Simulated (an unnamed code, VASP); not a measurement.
**SiC (Moissanite 3C): VASP beside the unnamed code**

One calculation is typed for both programs; each brings its own data sets and cutoff. How far apart do they land? The cell is taken from a series of runs on this material, whose earlier steps may have relaxed or scaled it; both programs get it as it stands.

Program: the unnamed code. Level of theory: plane waves, with VASP 6.6.1 beside it; single point at PBEsol with D3(BJ) and single point at LDA. Results are calculated unless marked as measured.

**1. The starting structure**

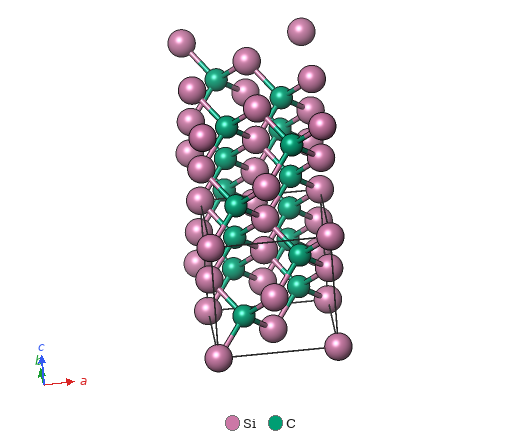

The cell as given, slightly off an axis (silicon pink, carbon teal). 1×2×2 cells are drawn. This picture shows the conventional cell, with its axes. Bonds to atoms that aren't drawn are left out. Some periodic images of atoms are drawn too.

As a file:

```cif
data_structure
_symmetry_space_group_name_H-M 'F-43m'
_symmetry_Int_Tables_number 216
_cell_length_a 4.3128
_cell_length_b 4.3128
_cell_length_c 4.3128
_cell_angle_alpha 90.000
_cell_angle_beta 90.000
_cell_angle_gamma 90.000
_cell_volume 80.22
loop_
_atom_site_label
_atom_site_type_symbol
_atom_site_symmetry_multiplicity
_atom_site_Wyckoff_symbol
_atom_site_fract_x
_atom_site_fract_y
_atom_site_fract_z
_atom_site_occupancy
Si1 Si 4 a 0.00000 0.00000 0.00000 1
C1 C 4 c 0.25000 0.25000 0.25000 1
```

**2. VASP: single point, PBEsol with D3(BJ)**

With cell and atoms fixed, the geometry can't cause a difference; cores, projectors, grids and the points listed under the comparison can.

Lines of VASP's logs that name or quote its potential files are left out.

The input, INCAR:

```
SYSTEM = SiC
PREC = Accurate
ENCUT = 670
EDIFF = 1E-06
NELM = 100
ISMEAR = 0
SIGMA = 0.03
LREAL = .FALSE.
ALGO = Normal
GGA = PS
IVDW = 12
NBANDS = 10
LORBIT = 11
LWAVE = .FALSE.
LCHARG = .FALSE.
KPAR = 2
ISIF = 2
```

The input, POSCAR:

```
SiC
1.0
    0.0000000000      2.1564091100      2.1564091100
    2.1564091100      0.0000000000      2.1564091100
    2.1564091100      2.1564091100      0.0000000000
Si C
1 1
Direct
    0.0000000000      0.0000000000      0.0000000000
    0.7500000000      0.7500000000      0.7500000000
```

The input, KPOINTS:

```
Automatic mesh
0
Gamma
8 8 8
0 0 0
```

The projector-augmented-wave data sets are Si_GW and C_GW (PBE family, release 64).

Launch:

```
mpirun -np 2 vasp_std
```

Numbers of over 12 decimals in the logs are rounded to 6 here.

What it wrote:

```text
[banner, memory and clock lines left out]
running    2 mpi-ranks, on    1 nodes
 distrk:  each k-point on    1 cores,    2 groups
 distr:  one band on    1 cores,    1 groups

 POSCAR found type information on POSCAR SiC
 POSCAR found :  2 types and       2 ions
|                                                                             |
|               ----> ADVICE to this user running VASP <----                  |
|                                                                             |
|     You enforced a specific xc type in the INCAR file but a different       |
|     [... a line on the potential file left out ...]
|     I HOPE YOU KNOW WHAT YOU ARE DOING!                                     |
|                                                                             |

 LDA part: xc-table for (Slater+PW92), standard interpolation
 POSCAR, INCAR and KPOINTS ok, starting setup
 FFT: planning ... GRIDC
 FFT: planning ... GRID_SOFT
 FFT: planning ... GRID
 WAVECAR not read
 entering main loop
       N       E                     dE             d eps       ncg     rms          rms(c)
DAV:   1     0.921590688679E+01    0.92159E+01   -0.54397E+03   684   0.926E+02
DAV:   2    -0.171468686550E+02   -0.26363E+02   -0.24232E+02   868   0.176E+02
DAV:   3    -0.178054117624E+02   -0.65854E+00   -0.65690E+00   720   0.208E+01
DAV:   4    -0.178188908310E+02   -0.13479E-01   -0.13474E-01   814   0.366E+00
DAV:   5    -0.178191863865E+02   -0.29556E-03   -0.29553E-03   740   0.432E-01    0.694E+00
DAV:   6    -0.160130819736E+02    0.18061E+01   -0.64277E+00   900   0.171E+01    0.212E+00
DAV:   7    -0.159267302161E+02    0.86352E-01   -0.32703E-01   758   0.359E+00    0.110E+00
DAV:   8    -0.159100948992E+02    0.16635E-01   -0.22284E-02   802   0.154E+00    0.748E-02
DAV:   9    -0.159100835379E+02    0.11361E-04   -0.12470E-03   800   0.249E-01    0.349E-02
DAV:  10    -0.159101041707E+02   -0.20633E-04   -0.63930E-05   684   0.691E-02    0.924E-03
DAV:  11    -0.159101040386E+02    0.13209E-06   -0.13328E-05   884   0.289E-02    0.240E-03
DAV:  12    -0.159101041609E+02   -0.12233E-06   -0.30755E-07   358   0.673E-03
   1 F= -.16409233E+02 E0= -.16409233E+02  d E =-.574822E-26
```

OUTCAR, selected parts (step 2):

```text
ion  position               nearest neighbor table
   1  0.000  0.000  0.000-   2 1.87   2 1.87   2 1.87   2 1.87
   2  0.750  0.750  0.750-   1 1.87   1 1.87   1 1.87   1 1.87

  LATTYP: Found a face centered cubic cell.
 ALAT       =     4.3128182200

 Subroutine GETGRP returns: Found 24 space group operations
 (whereof 24 operations were pure point group operations)

The static configuration has the point symmetry T_d .

 Found     29 irreducible k-points:

   k-points           NKPTS =     29   k-points in BZ     NKDIM =     29   number of bands    NBANDS=     10

   dimension x,y,z NGX =    28 NGY =   28 NGZ =   28
   dimension x,y,z NGXF=    56 NGYF=   56 NGZF=   56

   ENCUT  =  670.0 eV  49.24 Ry    7.02 a.u.   6.44  6.44  6.44*2*pi/ulx,y,z

   NELECT =       8.0000    total number of electrons

 k-points in reciprocal lattice and weights: Automatic mesh
   0.00000000  0.00000000  0.00000000       0.002
   0.12500000  0.00000000  0.00000000       0.016
   0.25000000  0.00000000  0.00000000       0.016
   0.37500000  0.00000000  0.00000000       0.016
   0.50000000  0.00000000  0.00000000       0.008
   0.12500000  0.12500000  0.00000000       0.012
   0.25000000  0.12500000  0.00000000       0.047
   0.37500000  0.12500000  0.00000000       0.047
   0.50000000  0.12500000  0.00000000       0.047
[...]
-0.37500000  0.50000000  0.12500000       0.023
  -0.25000000  0.50000000  0.25000000       0.012

 average (electrostatic) potential at core
       1 -63.6242       2 -44.9388

 E-fermi :   8.2709

 k-point     1 :       0.0000    0.0000    0.0000
  band No.  band energies     occupation
      1      -7.6172      2.00000
      2       8.0562      2.00000
      3       8.0562      2.00000
      4       8.0562      2.00000
      5      14.6104      0.00000
      6      15.5180      0.00000
      7      15.5180      0.00000
      8      15.5180      0.00000
      9      22.6779      0.00000
    ...

 k-point     2 :       0.1250    0.0000    0.0000
  band No.  band energies     occupation
      1      -7.3038      2.00000
      2       6.5532      2.00000
      3       7.8524      2.00000
      4       7.8524      2.00000
      5      14.7650      0.00000
      6      15.8759      0.00000
      7      15.8759      0.00000
      8      16.1170      0.00000
      9      21.4023      0.00000
    ...

 k-point     3 :       0.2500    0.0000    0.0000
  band No.  band energies     occupation
      1      -6.3855      2.00000
      2       3.6835      2.00000
      3       7.4427      2.00000
      4       7.4427      2.00000
      5      14.2559      0.00000
      6      16.0902      0.00000
      7      16.0902      0.00000
      8      17.6122      0.00000
      9      21.2518      0.00000
    ...

 Edisp (eV)   -0.49913

  Total       0.42843     0.42843     0.42843    -0.00000    -0.00000    -0.00000
  in kB      34.22658    34.22658    34.22658    -0.00000    -0.00000    -0.00000
  external pressure =       34.23 kB  Pullay stress =        0.00 kB

  energy-cutoff  :      670.00
  volume of cell :       20.06
      direct lattice vectors                 reciprocal lattice vectors
     0.000000000  2.156409110  2.156409110    -0.231866948  0.231866948  0.231866948
     2.156409110  0.000000000  2.156409110     0.231866948 -0.231866948  0.231866948
     2.156409110  2.156409110  0.000000000     0.231866948  0.231866948 -0.231866948

 POSITION                                       TOTAL-FORCE (eV/Angst)
 -----------------------------------------------------------------------------------
      0.00000      0.00000      0.00000         0.000000      0.000000      0.000000
      3.23461      3.23461      3.23461        -0.000000     -0.000000     -0.000000
 -----------------------------------------------------------------------------------
    total drift:                               -0.000000     -0.000000     -0.000000

  FREE ENERGIE OF THE ION-ELECTRON SYSTEM (eV)
  ---------------------------------------------------
  free  energy   TOTEN  =       -16.4092325735 eV

  energy  without entropy=      -16.4092325735  energy(sigma->0) =      -16.40923257

 total charge
# of ion       s       p       d       tot
------------------------------------------
    1        0.691   0.975   0.225   1.892
    2        0.808   1.691   0.000   2.500
--------------------------------------------------
tot          1.500   2.667   0.225   4.392

[... 3 further parts left out ...]
```

The run ends at a pressure of 3.42 GPa.

**3. The unnamed code: single point, PBEsol with D3(BJ)**

The unnamed code runs on its default PAW (the set named soft_2) files.

The same cell, functional, mesh and smearing now go to the unnamed code, which takes its cutoff from its data sets.

The input, input.yaml:

```yaml
crystal:
  lattice:
    - [0.0, 2.15640911, 2.15640911]
    - [2.15640911, 0.0, 2.15640911]
    - [2.15640911, 2.15640911, 0.0]
  atoms:
    - { symbol: Si, position: [0.0, 0.0, 0.0] }
    - { symbol: C, position: [0.75, 0.75, 0.75] }
hamiltonian:
  xc: pbesol
  pseudopotentials: { kind: paw }
  dispersion: d3bj
kpoints:
  mp_grid: { grid: [8, 8, 8] }
scf:
  occupations: { method: gaussian, width: 0.03 }
  n_extra_bands: 4
output:
  forces: true
  stress: true
  eigenvalues: true
```

Launch:

```
dft run input.yaml --threads 2 --pin off --max-ram 4608MiB --backend cpu --events-out ev --progress --plain --runs-dir out
```

What it wrote:

```text
scf.n_extra_bands = 4 over 4 filled bands (N_el = 8.0): the run solves 8 bands
Engine: dft, aarch64-unknown-linux-gnu
Pseudopotentials: kind: paw
Pseudopotential: Si, paw, valence charge 4, recommended cutoff 420 eV (normal), Si.paw
Pseudopotential: C, paw, valence charge 4, recommended cutoff 420 eV (normal), C.paw
Functional definition: PBEsol
  exchange = pbesol_x
  correlation = pbesol_c
Crystal: 2 atoms, lattice volume = 20.055 Å³
Basis set: ecut = 420 eV, 387 PW (Γ), exchange–correlation on 48×48×48 points (8 copies of the dense FFT grid, shifted against one another)
Bands: 8, of which v1, the nominal top of the filled ones, is band 4 counted from 1 (3 counted from 0)
Symmetry: 24 space group operations
Space group: F-43m (ITA 216), of the structure as read, at distance tolerance 2.7e-5 Å
k-points: 29 of 512 (time reversal used)
Non-local potential: Si, projectors of the file, l = 0: 2, l = 1: 2, l = 2: 2
Non-local potential: C, projectors of the file, l = 0: 2, l = 1: 2, l = 2: 1
PAW form: soft (Blöchl's): semilocal exchange-correlation on the pseudo side does not see the compensation charge
PAW frozen core: Si, regenerated for the run's functional, and the local potential with it (the file was generated under x = pbe(κ = 0.804, μ = 0.219515), c = pbe(β = 0.066725))
PAW frozen core: C, regenerated for the run's functional, and the local potential with it (the file was generated under x = pbe(κ = 0.804, μ = 0.219515), c = pbe(β = 0.066725))
PAW one-centre angular grid: Si, 110 points (default); XC on 64 Gauss nodes
PAW one-centre angular grid: C, 110 points (default); XC on 64 Gauss nodes
Initial density: superposition of atomic densities (neutral atoms: chi_scale 0, normalization atom), corrected by the library's trained network
Initial wavefunctions: pseudopotential atomic-orbital guess
Functional: x = pbesol(κ = 0.804, μ = 0.123457), c = pbesol(β = 0.046)
SCF iter   1: F=—  HF=-869.194934 eV  |F-HF|=—  |Δ(HF+E_count)|=         —  Δρ=7.90e-3  dr2=1.48e-2  ethr=1.77e-3  ⟨swp⟩=5.9  Hψ=1916  notcnv=0
preconditioner: auto → none  [insulator: Δε(μ)=1.114 eV  Ē_g=14.236 eV  σ=0.030 eV  W_gap=1.00  n_scr=0 (ndim 8)  ℏωp=23.5 eV  f_vac=0.000  D(μ)=0.00/eV (n_scr^D=0)  ε∞_Penn≈3.7]
SCF iter   2: F=—  HF=-869.190831 eV  |F-HF|=—  |Δ(HF+E_count)|=   4.10e-3  Δρ=2.20e-3  dr2=7.52e-4  ethr=1.85e-4  ⟨swp⟩=2.6  Hψ=627  notcnv=0
SCF iter   3: F=—  HF=-869.190625 eV  |F-HF|=—  |Δ(HF+E_count)|=   2.05e-4  Δρ=7.28e-4  dr2=6.26e-5  ethr=9.39e-6  ⟨swp⟩=2.7  Hψ=345  notcnv=0
SCF iter   4: F=—  HF=-869.190630 eV  |F-HF|=—  |Δ(HF+E_count)|=   4.98e-6  Δρ=9.97e-5  dr2=8.51e-7  ethr=7.82e-7  ⟨swp⟩=2.0  Hψ=342  notcnv=0
iter 5 did not close the SCF: its close was put off for the readings that it lacked (scf_convergence_deferred on its scf_iter line)
SCF iter   5: F=-869.190631 eV  HF=-869.190631 eV  |F-HF|=3.05e-9  |Δ(HF+E_count)|=   5.53e-7  Δρ=5.99e-6  dr2=6.39e-9  ethr=1.06e-8  ⟨swp⟩=2.1  Hψ=329  notcnv=0
SCF iter   6: F=-869.190631 eV  HF=-869.190631 eV  |F-HF|=1.21e-11  |Δ(HF+E_count)|=   1.01e-9  Δρ=1.49e-6  dr2=2.62e-10  ethr=7.98e-11  ⟨swp⟩=1.8  Hψ=700  notcnv=0
SCF 1 converged in 6 iterations: F = -869.190631 eV  dr2 = 2.62e-10
  greatest PAW one-centre occupation: 0.647 electrons in one spin orbital (limit 2), on the C atom at site 1 (counted from 0), in its partial waves of l = 0
SCF converged after 6 iterations
Free energy (F): -869.190631 eV
Harris-Foulkes:  -869.190631 eV  (|F-HF|=1.21e-11)
Internal energy: -869.190631 eV  (E = F + TS)
E sigma→0 (E₀):  -869.190631 eV
Fermi energy:    10.424646 eV
--- Per-component energies (eV) ---
  E_band       = 30.606556
  E_kinetic    = 136.988104
  E_local      = -101.927034  (includes V_loc(G=0)·N_el)
  E_nonlocal   = 52.403544
  E_hartree    = 31.244215
  E_xc         = -105.189451
  E_vxc        = -109.876783  (∫ρ·V_xc dr)
  E_paw        = -594.496205  (= ΣΔE_a)
  E_vpaw       = -9.469642  (= ΣTr[D̂ρ^β])
  E_aug_tail   = 0.000014  (compensation charges beyond the density's cutoff)
  E_ewald      = -287.767221
  E_disp       = -0.499258  (pairwise vdW)
  E_core_change = 0.052661  (= ΣΔE_core)
  E_smearing   = -0.000000  (= −TS)
  E_closure    = 0.000000  (closes the sum)
  Σ components = -869.190631   (vs F -869.190631, Δ=0.00e0)
--- Forces (eV/Å), atoms counted from 1 ---
  atom   1  Si    -0.00000000     0.00000000    -0.00000000
  atom   2  C      0.00000000    -0.00000000    -0.00000000
  max |Σ_I F_I| component: 1.85e-16 eV/Å
--- Stress (GPa, compression-positive) ---
        3.117083       0.000000       0.000000
       -0.000000       3.117083       0.000000
        0.000000       0.000000       3.117083
  P = ⅓ Tr σ = 3.1171 GPa (31.171 kbar)
--- Band table (eV; the first three rows and the last of 29) ---
  k-point 0: bands = ["-5.8526", "9.8176", "9.8176", "9.8176", "16.3474", "17.2775", "17.2775", "17.2775"]
  k-point 1: bands = ["-5.5390", "8.3153", "9.6138", "9.6138", "16.5127", "17.6352", "17.6352", "17.8675"]
  k-point 2: bands = ["-4.6204", "5.4471", "9.2037", "9.2037", "16.0096", "17.8505", "17.8505", "19.3591"]
  k-point 28: bands = ["-0.3791", "2.7302", "4.6245", "4.9517", "14.9816", "19.4345", "19.5703", "19.5873"]
```

Elapsed: 0.39 s, on 2 threads of Arm Neoverse V2, shared host; peak memory 0.23 GiB.

The column dr2 measures how far the density is from self-consistency, as an energy; F and HF (Harris–Foulkes) agree once it is small.

The run ends at a pressure of 3.12 GPa.

**4. Side by side**

Known differences besides the PAW data sets themselves: the cutoff is 420 eV in the unnamed code and 670 eV in VASP; the unnamed code makes its cores anew for this functional, VASP keeps those of its PBE data sets; VASP leaves aspherical gradient terms in its spheres out (LASPH is not set), the unnamed code keeps them. Total energies have different zeros and are not compared.

Both answers:

| quantity | unnamed code | VASP | difference |
| --- | --- | --- | --- |
| pressure (GPa) | 3.12 | 3.42 | -0.31 |
| gap on the k mesh (eV) | 1.214 | 1.210 | +0.005 |

The unnamed code's pressure holds a Pulay correction of 0.30 GPa; VASP's holds none.

**5. Looking for the cause**

How far does this hang on the set-up? Further runs change one program's set-up at a time, as the table lists.

```csv
run,difference in gap on the k mesh (eV)
as above,0.0046
VASP with the data sets Si and C_h and a cutoff of 1190 eV,0.0086
```

(Continued in part 2 of 2.)

[Lines on the potential files, build, host, timing and source positions are cut from VASP's logs without a mark.]

[Logs are printed without paths, hosts, clocks, repeated set-up lines and the standing remarks that a program may print on its own settings, such as how far it seeks lower states.]

[Hosts, paths, dates, database ids (printed as entryN), source tags and the programs' standing remarks are cut or masked in the printed files.]
